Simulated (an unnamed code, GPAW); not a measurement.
**CuAgI2 (model structure): what the settings do to the optical spectrum**

Settings are changed, step by step, from a base run on CuAgI2 (model structure). The structure is a model built here, which may or may not match a known phase. It was built so: 1 of the 2 Cu atoms of the cell replaced by Ag in the P4/nmm structure of CuI. The cell is first relaxed with the unnamed code.

Calculated with GPAW 26.7.0; DFT, revPBE, plane-wave PAW (GPAW data sets), scalar-relativistic, RPA, optical limit.

### Step 1. Set-up

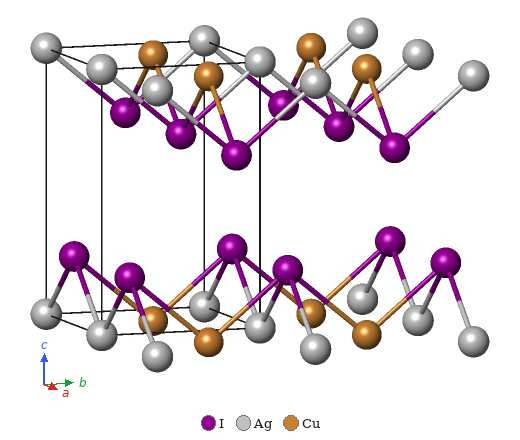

The starting structure, seen slightly off an axis (iodine purple, silver light grey, copper orange). 2×2×1 cells are drawn. Some periodic images of atoms are drawn too.

### Step 2. Relaxation

Spectra hang on bond lengths, so the cell is first brought to its minimum.

This step: DFT, revPBE, plane-wave PAW, default files, scalar-relativistic, relaxation (unnamed code).

Contents of input.yaml:

```yaml
crystal:
  lattice:
    - [4.17849009, 0.0, 0.0]
    - [0.0, 4.17849009, 0.0]
    - [0.0, 0.0, 6.6928825]
  atoms:
    - { symbol: I, position: [0.0, 0.5, 0.74303436] }
    - { symbol: I, position: [0.5, 0.0, 0.25696564] }
    - { symbol: Ag, position: [0.0, 0.0, 0.0] }
    - { symbol: Cu, position: [0.5, 0.5, 0.0] }
kpoints:
  mp_grid: { grid: [6, 6, 4] }
scf:
  occupations: { method: fermi_dirac, width: 0.05 }
hamiltonian:
  xc: revpbe
output:
  forces: true
  stress: true
  write_density: true
  write_potential: true
  elf: true
  volumetric_format: npy
relax:
  f_tol: 0.02
  max_steps: 50
  cell: {}
```

The run is started by

```
$ dft run input.yaml --threads 1 --pin off --max-ram 4096MiB --backend cpu --events-out ev --progress --plain --runs-dir out
```

Numbers of over 12 decimals in the logs are rounded to 6 here.

Log:

```text
Engine: dft, aarch64-unknown-linux-gnu
Pseudopotentials: kind: paw
Pseudopotential: I, paw, valence charge 17, recommended cutoff 420 eV (normal), I.paw
Pseudopotential: Ag, paw, valence charge 19, recommended cutoff 420 eV (normal), Ag.paw
Pseudopotential: Cu, paw, valence charge 19, recommended cutoff 420 eV (normal), Cu.paw
Functional definition: revPBE
  parameter kappa = 1.245
[...]
F+E_penalty+E_count = -29264.69238018 eV   max|allowed force component| = 2.031e-3 eV/Å   (the final SCF, on the basis selected at the relaxed cell)
  cell:  # Å, volume = 175.7918 Å³
    - [4.435473, 0.0, 0]
    - [0.0, 4.435473, 0.0]
    - [0, 0.0, 8.935497]
  atoms:
    - { symbol: I, position: [0, 0.5, 0.801756] }
    - { symbol: I, position: [0.5, 0.0, 0.198244] }
    - { symbol: Ag, position: [0, 0.0, 0.0] }
    - { symbol: Cu, position: [0.5, 0.5, 0.0] }
[key lines of the parts left out:]
SCF converged after 11 iterations
Free energy (F): -29264.692380 eV
Fermi energy:    4.568834 eV
P = ⅓ Tr σ = 0.0083 GPa (0.083 kbar)
```

It took 5.8 min on 1 thread of Arm Neoverse V2, shared host; peak memory 0.54 GiB.

Step by step:

```csv
step,energy less that of the first step (eV),largest force component (eV/Å),pressure (GPa),volume (Å³)
1,0.0000,1.1433,6.41,116.86
2,-0.2464,0.6096,-1.05,133.32
3,-0.3473,0.1376,-0.09,141.12
4,-0.3591,0.0772,0.25,146.92
5,-0.3609,0.0332,0.09,147.62
6,-0.3620,0.0010,-0.01,148.06
7*,-0.3743,0.0022,0.16,148.06
8,-0.3819,0.0001,0.10,152.84
9,-0.3887,0.0114,0.08,158.87
10,-0.3892,0.0178,0.03,164.60
11,-0.3901,0.0011,0.00,162.82
12,-0.3900,0.0004,0.00,163.15
13*,-0.3938,0.0008,0.03,163.15
14,-0.3948,0.0019,0.02,165.93
15,-0.3959,0.0174,0.06,171.94
16,-0.3950,0.0062,0.01,178.16
17,-0.3959,0.0103,-0.02,175.14
18,-0.3958,0.0023,0.01,175.79
19*,-0.3978,0.0020,0.01,175.79
```

Relaxation steps marked * repeat the geometry before them on a plane-wave basis chosen anew for their cell, so energy and pressure can jump there.

Forces are held to the 8 operations that the run works with; a distortion that breaks them can't arise in this run.

```csv
cell as run,before,after,change
a (Å),4.178,4.435,+6.2 %
b (Å),4.178,4.435,+6.2 %
c (Å),6.693,8.935,+33.5 %
volume (Å³/atom),29.21,43.95,+50.4 %
```

The atoms that moved most (Å, as changes of fractional coordinates times the final cell):

```csv
atom,dx,dy,dz,length
I2,0.000,0.000,-0.525,0.525
I1,0.000,0.000,0.525,0.525
```

Final coordinates:

```xyz
4
Lattice="4.4355 0.0000 0.0000 0.0000 4.4355 0.0000 0.0000 0.0000 8.9355" Properties=species:S:1:pos:R:3 pbc="T T T"
I     0.0000    2.2177    7.1641
I     2.2177    0.0000    1.7714
Ag    0.0000    0.0000    0.0000
Cu    2.2177    2.2177    0.0000
```

The relaxation ends with a largest force component of 0.0020 eV/Å and a pressure of 0.01 GPa.

### Step 3. Ground state

First the ground state: is it a metal or has it a gap?

This step: DFT, revPBE, plane-wave PAW (GPAW data sets), scalar-relativistic, ground state (GPAW 26.7.0).

Contents of gs.py:

```python
from ase import Atoms
from ase.dft.bandgap import bandgap
from gpaw import GPAW, PW, FermiDirac

atoms = Atoms(['I', 'I', 'Ag', 'Cu'],
              cell=[[4.43547319, 0.00000000, 0.00000000],
                    [0.00000000, 4.43547319, 0.00000000],
                    [0.00000000, 0.00000000, 8.93549745]],
              scaled_positions=[[1.00000000, 0.50000000, 0.80175570],
                                [0.50000000, 0.00000000, 0.19824430],
                                [1.00000000, 0.00000000, 0.00000000],
                                [0.50000000, 0.50000000, 0.00000000]],
              pbc=[True, True, True])
atoms.calc = GPAW(mode=PW(450), xc='revPBE', kpts={'size': (5, 5, 3), 'gamma': True},
                  occupations=FermiDirac(0.05), maxiter=150, txt='gs.txt')
print('energy (eV)', atoms.get_potential_energy())
print('Fermi level (eV)', atoms.calc.get_fermi_level())
print('valence electrons', atoms.calc.get_number_of_electrons())
print('gap (eV)', bandgap(atoms.calc, output=None)[0])
print('direct gap (eV)', bandgap(atoms.calc, direct=True, output=None)[0])
atoms.calc.write('gs.gpw')
```

The run is started by

```
$ OMP_NUM_THREADS=1 python gs.py
```

Log:

```text
__  _  _
 | _ |_)|_||  |
 |__||  | ||/\| - 26.7.0

Versions:
  Python: 3.12.14
  ASE:    3.29.0
  Numpy:  2.5.5
  Scipy:  1.18.1
  Libxc:  7.0.0

Input parameters:
  mode=PW(ecut=450.000000),
  kpts=MonkhorstPack(size=(5, 5, 3), gamma=True),
  maxiter=150,
  occupations=Occupations(name='fermi-dirac', width=0.05, fixmagmom=False),
  xc=XC(name='revPBE')

Diagonalizing LCAO Hamiltonian
Converting LCAO to pw mode
[...]
|         13 |        -0.614 |     2.000 |
|         14 |        -0.189 |     2.000 |
[...]
|         27 |         6.733 |     0.000 |
|         28 |         8.639 |     0.000 |

Gap: 1.838 eV
Transition (v -> c):
  (s=0, k=0, n=20, [0.00, 0.00, 0.00]) -> (s=0, k=0, n=21, [0.00, 0.00, 0.00])
No difference between direct/indirect transitions

--- standard output ---
energy (eV) -8.946876
Fermi level (eV) 1.909709
valence electrons 42.0
gap (eV) 1.838426
direct gap (eV) 1.838426
[key lines of the parts left out:]
Converged in 10 steps
Free energy:      -8.946876
dipole moment: (-35.329808, -35.329808, -46.249625)  # |e|*Ang
```

Read-outs, printed or worked out from the files:

| Property | Result |
| --- | --- |
| energy | -8.947 eV |
| Fermi energy | 1.910 eV |
| gap on the k-mesh | 1.838 eV |
| direct gap on the mesh | 1.838 eV |
| electrons | 42 |

There is a gap, 1.84 eV on this mesh (points off the mesh can give less), so no carriers' term is needed.

### Step 4. Bands for the response

The response needs many more empty bands than the density does.

This step: DFT, revPBE, plane-wave PAW (GPAW data sets), scalar-relativistic, bands at fixed density (GPAW 26.7.0).

Contents of nscf.py:

```python
from ase.dft.bandgap import bandgap
from gpaw import GPAW, FermiDirac

calc = GPAW('gs.gpw').fixed_density(kpts={'size': (6, 6, 4), 'gamma': True}, nbands=51, convergence={'bands': 45},
                                    occupations=FermiDirac(0.001), txt='nscf.txt')
print('gap (eV)', bandgap(calc, output=None)[0])
print('direct gap (eV)', bandgap(calc, direct=True, output=None)[0])
calc.write('full.gpw', mode='all')
```

The run is started by

```
$ OMP_NUM_THREADS=1 python nscf.py
```

Log:

```text
Diagonalizing LCAO Hamiltonian
Converting LCAO to pw mode
convergence criteria:
- Maximum integral of absolute [eigenst]ate change: 4e-08 eV^2 / valence electron
maximum number of iterations: 150

SCF iterations
|iter     |      energy | eigst |  dens |
|iter:   1||             | +2.96 |       |
|iter:   2||             | +1.59 |       |
|iter:   3||             | +0.75 |       |
[...]
|iter:  13||             | -6.64 |       |
|iter:  14||             | -7.14 |       |
|iter:  15||             | -7.62c|       |
SCF steps: 15
  __  _  _
 | _ |_)|_||  |
 |__||  | ||/\| - 26.7.0

Versions:
  Python: 3.12.14
  ASE:    3.29.0
  Numpy:  2.5.5
  Scipy:  1.18.1
  Libxc:  7.0.0

Input parameters:
  mode=PW(ecut=450.000000),
  convergence={'bands': 45},
  gpts=array([24, 24, 45]),
  kpts=MonkhorstPack(size=(6, 6, 4), gamma=True),
  maxiter=150,
  nbands=51,
  occupations=Occupations(name='fermi-dirac', width=0.001, fixmagmom=False),
  parallel={},
  xc=XC(name='revPBE')

--- standard output ---
gap (eV) 1.838426
direct gap (eV) 1.838426
```

### Step 5. Dielectric function, RPA

Local fields let the induced charge screen the field inside the cell, which as a rule lowers ε, most along directions where the density is uneven.

This step: DFT, revPBE, plane-wave PAW (GPAW data sets), scalar-relativistic, RPA, optical limit (GPAW 26.7.0).

Contents of df.py:

```python
from gpaw.response.df import DielectricFunction

df = DielectricFunction('full.gpw', frequencies={'type': 'nonlinear', 'domega0': 0.03, 'omega2': 8},
                        ecut=30,
                        eta=0.1,
                        nbands=45,
                        txt='df.txt')
for direction in ['x', 'z']:
    df.get_dielectric_function(xc='RPA', direction=direction, filename=f'df_{direction}.csv')
```

The run is started by

```
$ OMP_NUM_THREADS=1 python df.py
```

Log:

```text
Using integrator: PointIntegrator
NonLinearFrequencyDescriptor(from 0.000 to 70.925 eV, 507 points)
Nonperiodic BCs:  [False False False]
Using integrator: PointIntegrator
NonLinearFrequencyDescriptor(from 0.000 to 70.925 eV, 507 points)
Nonperiodic BCs:  [False False False]

Calculating chi0 body with:
    Ground state adapter containing:
    Number of spins: 1
    Number of kpoints: 144
    Number of irreducible kpoints: 30
    Number of completely occupied states: 21
    Number of partially occupied states: 21

    Linear response parametrization:
    q_c: [0.0, 0.0, 0.0]
[...]
Calculating chi0 optical extensions with:
    Ground state adapter containing:
    Number of spins: 1
    Number of kpoints: 144
    Number of irreducible kpoints: 30
    Number of completely occupied states: 21
    Number of partially occupied states: 21

    Linear response parametrization:
    Number of frequency points: 507
    Planewave cutoff: 30.0
    Number of bands: 45
    Number of planewaves: 55
    Broadening (eta): 0.1
Integrating chi0 head and wings.

Symmetries of q_c:
    Direct symmetries (Uq -> q): 8
    Indirect symmetries (TUq -> q): 8
In total 16 allowed symmetries.

30 groups of equivalent kpoints. 79.166667% reduction.

Integral kind: spectral function wings
```

Numbers from this step:

| Item | Value |
| --- | --- |
| electronic dielectric constant ε∞, mean over x, y and z (by symmetry where fewer were run) | 3.261 |

The Im ε has structure finer than the step of the table below, so its rows give means over 0.5 eV, whole bins alone (the curve runs from 0 to 9.62 eV). Peaks (eV: height): E ∥ x 2.82: 1.87, 4.70: 4.31, 5.42: 5.10, 6.33: 4.80; E ∥ z 7.21: 1.52, 9.48: 2.25.

Sum at mesh points, not converged in k; values under the direct gap are tails of Lorentzian lines. The Im ε by photon energy; means over each step:

```csv
photon energy (eV),E ∥ x,E ∥ z
0.5,0.0149,0.00273
1.0,0.0378,0.00599
1.5,0.127,0.0110
2.0,0.698,0.0286
2.5,1.19,0.126
3.0,1.27,0.233
3.5,1.24,0.336
4.0,1.42,0.447
4.5,2.73,0.448
5.0,3.81,0.636
5.5,4.32,0.784
6.0,4.09,0.884
6.5,4.40,0.951
7.0,4.00,1.32
7.5,3.32,1.21
8.0,2.58,1.43
8.5,1.82,1.89
9.0,1.69,1.98
```

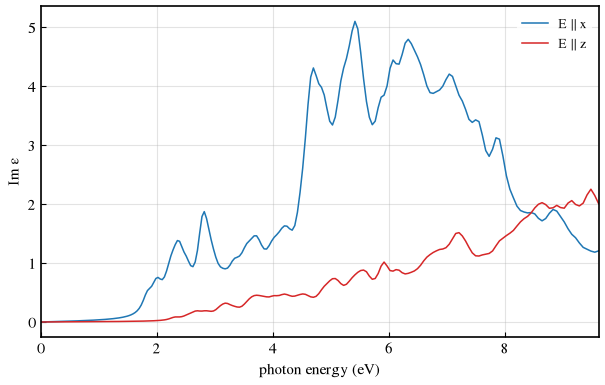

Im ε against photon energy.

### Step 6. ALDA kernel

The adiabatic LDA kernel adds short-range exchange and correlation to the response; in crystals it binds no excitons.

This step: DFT, revPBE, plane-wave PAW (GPAW data sets), scalar-relativistic, linear-response TDDFT with the ALDA kernel, optical limit (GPAW 26.7.0).

df.py: that of step 5 with these lines changed.

```diff
@@ -7,3 +7,3 @@
                         txt='df.txt')
-for direction in ['x', 'z']:
-    df.get_dielectric_function(xc='RPA', direction=direction, filename=f'df_{direction}.csv')
+for direction in ['x']:
+    df.get_dielectric_function(xc='ALDA', direction=direction, filename=f'df_{direction}.csv')
```

The run is started by

```
$ OMP_NUM_THREADS=1 python df.py
```

Log:

```text
Using integrator: PointIntegrator
NonLinearFrequencyDescriptor(from 0.000 to 70.925 eV, 507 points)
Nonperiodic BCs:  [False False False]
Using integrator: PointIntegrator
NonLinearFrequencyDescriptor(from 0.000 to 70.925 eV, 507 points)
Nonperiodic BCs:  [False False False]

Calculating chi0 body with:
    Ground state adapter containing:
    Number of spins: 1
    Number of kpoints: 144
    Number of irreducible kpoints: 30
    Number of completely occupied states: 21
    Number of partially occupied states: 21

    Linear response parametrization:
    q_c: [0.0, 0.0, 0.0]
[...]
Calculating chi0 optical extensions with:
    Ground state adapter containing:
    Number of spins: 1
    Number of kpoints: 144
    Number of irreducible kpoints: 30
    Number of completely occupied states: 21
    Number of partially occupied states: 21

    Linear response parametrization:
    Number of frequency points: 507
    Planewave cutoff: 30.0
    Number of bands: 45
    Number of planewaves: 55
    Broadening (eta): 0.1
Integrating chi0 head and wings.

Symmetries of q_c:
    Direct symmetries (Uq -> q): 8
    Indirect symmetries (TUq -> q): 8
In total 16 allowed symmetries.

30 groups of equivalent kpoints. 79.166667% reduction.

Integral kind: spectral function wings
```

Read-outs, printed or worked out from the files:

| Quantity | Value |
| --- | --- |
| electronic dielectric constant ε∞ along x | 3.896 |

The Im ε has structure finer than the step of the table below, so its rows give means over 0.5 eV, whole bins alone (the curve runs from 0 to 9.62 eV). Peaks (eV: height): base run 2.82: 1.87, 4.70: 4.31, 5.42: 5.10, 6.33: 4.80; ALDA kernel 2.82: 1.98, 4.70: 4.55, 5.42: 5.40, 6.33: 5.18.

The runs together. Im ε against photon energy; means over each step:

```csv
photon energy (eV),base run,ALDA kernel
0.5,0.0149,0.0161
1.0,0.0378,0.0409
1.5,0.127,0.139
2.0,0.698,0.773
2.5,1.19,1.31
3.0,1.27,1.32
3.5,1.24,1.28
4.0,1.42,1.49
4.5,2.73,2.90
5.0,3.81,4.17
5.5,4.32,4.53
6.0,4.09,4.40
6.5,4.40,4.79
7.0,4.00,4.36
7.5,3.32,3.61
8.0,2.58,2.53
8.5,1.82,1.92
9.0,1.69,1.76
```

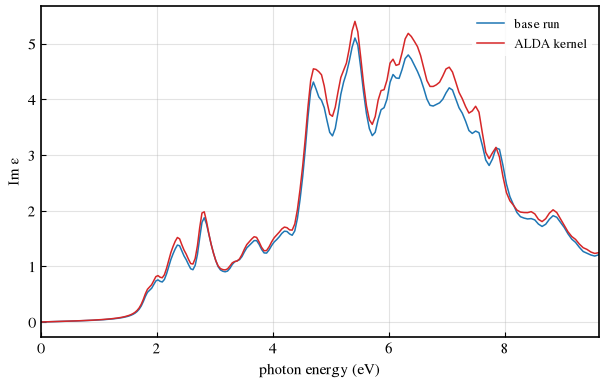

Im ε against photon energy.

ε∞ along x goes from 3.74 to 3.90.

### Step 7. Scissors of 2 eV

A scissors shift moves all empty bands up rigidly, as a cheap stand-in for the quasiparticle correction.

This step: DFT, revPBE, plane-wave PAW (GPAW data sets), scalar-relativistic, RPA, optical limit (GPAW 26.7.0).

df.py: that of step 6 with these lines changed.

```diff
@@ -6,4 +6,5 @@
                         nbands=45,
+                        eshift=2,
                         txt='df.txt')
 for direction in ['x']:
-    df.get_dielectric_function(xc='ALDA', direction=direction, filename=f'df_{direction}.csv')
+    df.get_dielectric_function(xc='RPA', direction=direction, filename=f'df_{direction}.csv')
```

The run is started by

```
$ OMP_NUM_THREADS=1 python df.py
```

Log:

```text
Using integrator: PointIntegrator
NonLinearFrequencyDescriptor(from 0.000 to 70.925 eV, 507 points)
Nonperiodic BCs:  [False False False]
Using integrator: PointIntegrator
NonLinearFrequencyDescriptor(from 0.000 to 70.925 eV, 507 points)
Nonperiodic BCs:  [False False False]

Calculating chi0 body with:
    Ground state adapter containing:
    Number of spins: 1
    Number of kpoints: 144
    Number of irreducible kpoints: 30
    Number of completely occupied states: 21
    Number of partially occupied states: 21

    Linear response parametrization:
    q_c: [0.0, 0.0, 0.0]
[...]
Calculating chi0 optical extensions with:
    Ground state adapter containing:
    Number of spins: 1
    Number of kpoints: 144
    Number of irreducible kpoints: 30
    Number of completely occupied states: 21
    Number of partially occupied states: 21

    Linear response parametrization:
    Number of frequency points: 507
    Planewave cutoff: 30.0
    Number of bands: 45
    Number of planewaves: 55
    Broadening (eta): 0.1
Integrating chi0 head and wings.

Symmetries of q_c:
    Direct symmetries (Uq -> q): 8
    Indirect symmetries (TUq -> q): 8
In total 16 allowed symmetries.

30 groups of equivalent kpoints. 79.166667% reduction.

Integral kind: spectral function wings
```

This step gave:

| Quantity | Value |
| --- | --- |
| electronic dielectric constant ε∞ along x | 3.021 |

The Im ε has structure finer than the step of the table below, so its rows give means over 0.5 eV, whole bins alone (the curve runs from 0 to 9.62 eV). Peaks (eV: height): base run 2.82: 1.87, 4.70: 4.31, 5.42: 5.10, 6.33: 4.80; scissors of 2 eV 4.79: 1.84, 6.71: 4.29, 7.44: 5.10, 8.33: 4.81.

The runs together. The Im ε by photon energy; means over each step:

```csv
photon energy (eV),base run,scissors of 2 eV
0.5,0.0149,0.00382
1.0,0.0378,0.00800
1.5,0.127,0.0130
2.0,0.698,0.0196
2.5,1.19,0.0297
3.0,1.27,0.0494
3.5,1.24,0.137
4.0,1.42,0.706
4.5,2.73,1.20
5.0,3.81,1.29
5.5,4.32,1.25
6.0,4.09,1.44
6.5,4.40,2.73
7.0,4.00,3.84
7.5,3.32,4.34
8.0,2.58,4.12
8.5,1.82,4.44
9.0,1.69,4.04
```

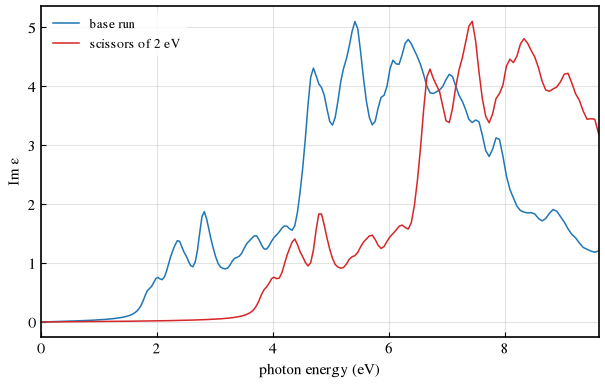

Im ε against photon energy.

ε∞ along x goes from 3.74 to 3.02.

[end of part 1 of 2]

[Machine, clock and banner lines and Python warnings are left out of the logs.]

[Logs are printed without paths, hosts, clocks, repeated set-up lines and the standing remarks that a program may print on its own settings, such as how far it seeks lower states.]

[Hosts, paths, dates, database ids (printed as entryN), source tags and the programs' standing remarks are cut or masked in the printed files.]
